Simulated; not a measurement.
# Sn: an energy map of one atom, part 2 of 2

The task, for Sn: map the energy of atom 1 (Sn) over a plane.

DFT PBE, scalar-relativistic, plane waves, PAW. The steps go on from the part before.

## (8) Point p = -0.150, q = -0.150

File input.yaml:

```yaml
crystal:
  lattice:
    - [0.0, 3.2456, 3.2456]
    - [3.2456, 0.0, 3.2456]
    - [3.2456, 3.2456, 0.0]
  atoms:
    - { symbol: Sn, position: [0.5, 0.4537835839, 0.5] }
    - { symbol: Sn, position: [0.75, 0.75, 0.75] }
basis:
  ecutwfc: 420
kpoints:
  mp_grid: { grid: [12, 12, 12] }
hamiltonian:
  xc: pbe
scf:
  occupations: { method: gaussian, width: 0.15 }
output:
  forces: true
  stress: true
  eigenvalues: true
```

The run is started by

```sh
dft run input.yaml --threads 1 --pin off --max-ram 2560MiB --backend cpu --events-out ev --progress --plain --runs-dir out
```

Log:

```text
Warning: RAYON_NUM_THREADS=1 ignored (pool sized by the plan → 1); use --threads N
Engine: dft, x86_64-unknown-linux-gnu
Pseudopotentials: kind: paw
Pseudopotential: Sn, paw, valence charge 14, recommended cutoff 420 eV (normal), Sn.paw
Functional definition: PBE
  parameter kappa = 0.804
  parameter beta = 0.06672455060314922
  exchange = pbe_x(kappa = kappa, mu = beta*pi^2/3)
  correlation = pbe_c(beta = beta)
Crystal: 2 atoms, lattice volume = 68.378 Å³
Basis set: ecut = 420 eV, 1363 PW (Γ), exchange–correlation on 64×64×64 points (8 copies of the dense FFT grid, shifted against one another)
Bands: 18, of which v1, the nominal top of the filled ones, is band 14 counted from 1 (13 counted from 0)
Symmetry: 4 space group operations
Space group: C2/m (ITA 12), of the structure as read, at distance tolerance 4.1e-5 Å
k-points: 476 of 1728
Non-local potential: Sn, projectors of the file, l = 0: 2, l = 1: 2, l = 2: 2, l = 3: 2
PAW form: soft (Blöchl's): semilocal exchange-correlation on the pseudo side does not see the compensation charge
PAW one-centre angular grid: Sn, 590 points (default); XC on 64 Gauss nodes
Initial density: superposition of atomic densities (neutral atoms: chi_scale 0, normalization atom), corrected by the library's trained network
Initial wavefunctions: pseudopotential atomic-orbital guess
Functional: x = pbe(κ = 0.804, μ = 0.2195149727645171), c = pbe(β = 0.06672455060314922)
SCF iter   1: F=—  HF=-12048.193854 eV  |F-HF|=—  |Δ(HF+E_count)|=         —  Δρ=7.96e-4  dr2=4.82e-4  ethr=1.77e-3  ⟨swp⟩=5.5  Hψ=43538  notcnv=0
preconditioner: auto → Kerker (q_TF=auto, 2.351 Å⁻¹)  [metal: Δε(μ)=0.044 eV  Ē_g=20.172 eV  σ=0.150 eV  W_gap=0.16  n_scr=14 (ndim 8)  ℏωp=23.8 eV  f_vac=0.090  D(μ)=0.13/eV (n_scr^D=0)]
SCF iter   2: F=—  HF=-12048.192727 eV  |F-HF|=—  |Δ(HF+E_count)|=   1.13e-3  Δρ=5.44e-4  dr2=3.55e-4  ethr=1.72e-6  ⟨swp⟩=2.0  Hψ=19057  notcnv=0
SCF iter   3: F=—  HF=-12048.192778 eV  |F-HF|=—  |Δ(HF+E_count)|=   5.03e-5  Δρ=3.11e-4  dr2=1.54e-4  ethr=1.27e-6  ⟨swp⟩=2.3  Hψ=15360  notcnv=0
SCF iter   4: F=—  HF=-12048.192854 eV  |F-HF|=—  |Δ(HF+E_count)|=   7.62e-5  Δρ=1.87e-4  dr2=1.93e-5  ethr=5.51e-7  ⟨swp⟩=2.9  Hψ=15238  notcnv=0
SCF iter   5: F=—  HF=-12048.192859 eV  |F-HF|=—  |Δ(HF+E_count)|=   5.67e-6  Δρ=5.90e-5  dr2=2.18e-6  ethr=6.90e-8  ⟨swp⟩=2.0  Hψ=15244  notcnv=0
SCF iter   6: F=-12048.192861 eV  HF=-12048.192861 eV  |F-HF|=1.10e-7  |Δ(HF+E_count)|=   1.68e-6  Δρ=9.33e-6  dr2=5.75e-8  ethr=3.57e-10  ⟨swp⟩=5.0  Hψ=46074  notcnv=0
SCF 1 converged in 6 iterations: F = -12048.192861 eV  dr2 = 5.75e-8
SCF converged after 6 iterations
Free energy (F): -12048.192861 eV
Harris-Foulkes:  -12048.192861 eV  (|F-HF|=1.10e-7)
Internal energy: -12048.191418 eV  (E = F + TS)
E sigma→0 (E₀):  -12048.192140 eV
Entropy (-TS):   -0.001444 eV (-0.722 meV/atom)
Fermi energy:    7.997001 eV
--- Per-component energies (eV) ---
  E_band       = -249.108669
  E_kinetic    = 375.167527
  E_local      = -2308.943536  (includes V_loc(G=0)·N_el)
  E_nonlocal   = -63.892126
  E_hartree    = 1327.779606
  E_xc         = -764.342986
  E_vxc        = -191.375767  (∫ρ·V_xc dr)
  E_paw        = -8275.718190  (= ΣΔE_a)
  E_vpaw       = -715.625061  (= ΣTr[D̂ρ^β])
  E_aug_tail   = -0.000001  (compensation charges beyond the density's cutoff)
  E_ewald      = -2338.241712
  E_smearing   = -0.001444  (= −TS)
  E_closure    = 0.000000  (closes the sum)
  Σ components = -12048.192861   (vs F -12048.192861, Δ=0.00e0)
--- Forces (eV/Å), atoms counted from 1 ---
  atom   1  Sn     1.24112285    -0.45362233     1.24112285
  atom   2  Sn    -1.24112285     0.45362233    -1.24112285
  max |Σ_I F_I| component: 2.22e-16 eV/Å
--- Stress (GPa, compression-positive) ---
        3.798001      -3.501016       0.912906
       -3.501019       4.424447      -3.501019
        0.912906      -3.501016       3.798001
  P = ⅓ Tr σ = 4.0068 GPa (40.068 kbar)
--- Band table (eV; the first three rows and the last of 476) ---
  k-point 0: bands = ["-14.0099", "-13.8833", "-13.8569", "-13.8456", "-13.8451", "-13.5554", "-13.5465", "-13.5255", "-13.5152", "-13.4891", "-2.8134", "7.1798", "7.2488", "7.9401", "8.6109", "9.4121", "9.9106", "10.5612"]
  k-point 1: bands = ["-14.0141", "-13.8879", "-13.8608", "-13.8376", "-13.8373", "-13.5590", "-13.5512", "-13.5326", "-13.5124", "-13.4787", "-2.7468", "6.2280", "7.2760", "8.1733", "8.5114", "9.6412", "10.1982", "10.7504"]
  k-point 2: bands = ["-14.0238", "-13.8953", "-13.8665", "-13.8248", "-13.8186", "-13.5702", "-13.5609", "-13.5401", "-13.5055", "-13.4619", "-2.5499", "4.9809", "7.0226", "7.9296", "8.3893", "10.0560", "10.8985", "11.3260"]
  k-point 475: bands = ["-14.0176", "-13.8940", "-13.8290", "-13.8102", "-13.7429", "-13.6577", "-13.5737", "-13.5564", "-13.5140", "-13.4660", "-1.4521", "2.1634", "6.3815", "6.9358", "7.4389", "10.5151", "11.2973", "13.2894"]
```

Run time: 15 s. Hardware: 1 thread of Intel Xeon 6975P-C (Granite Rapids), shared host; peak memory 0.72 GiB.

## (9) All points together

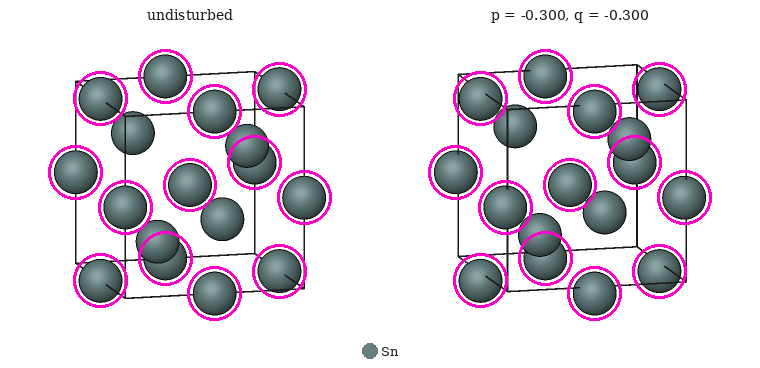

The undisturbed cell and the costliest point of the scan, at one scale, with neighbouring cells. Atom 1 and its images are ringed.

Energy above the undisturbed cell in eV/cell; points alike by symmetry are filled in, and a dash was not computed:

```
 p \ q  -0.300  -0.150  0.000  0.150  0.300
-0.300   0.752   0.457  0.356  0.457  0.752
-0.150   0.457   0.184  0.090  0.184  0.457
 0.000   0.356   0.090  0.000  0.090  0.356
 0.150   0.457   0.184  0.090  0.184  0.457
 0.300   0.752   0.457  0.356  0.457  0.752
```

Pressure in GPa:

```csv
p \ q,-0.300,-0.150,0.000,0.150,0.300
-0.300,6.4,5.2,4.7,5.2,6.4
-0.150,5.2,4.0,3.6,4.0,5.2
0.000,4.7,3.6,3.2,3.6,4.7
0.150,5.2,4.0,3.6,4.0,5.2
0.300,6.4,5.2,4.7,5.2,6.4
```

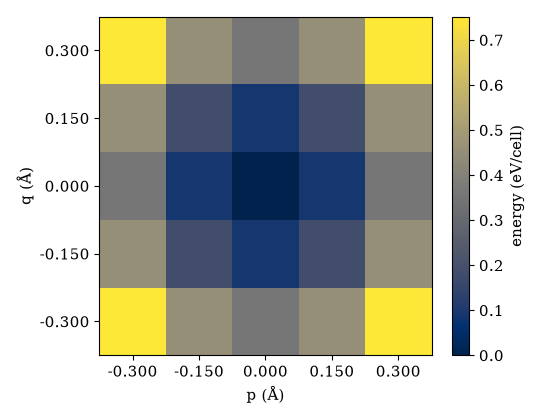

The energy map; blank cells were not computed.

## (10) Results

The summary covers parts 1 to 2.

| quantity | value |
| --- | --- |
| highest point | 0.752 eV/cell at (p, q) = (-0.300, -0.300) |
| lowest point away from the origin | 0.090 eV/cell at (-0.150, 0.000) |

In words: The undisturbed cell is the lowest computed point. Read as harmonic, the points at ±0.150 Å give force constants of 8.01 eV/Å² along p and 8.01 eV/Å² along q, so the site is nearly isotropic in this plane.
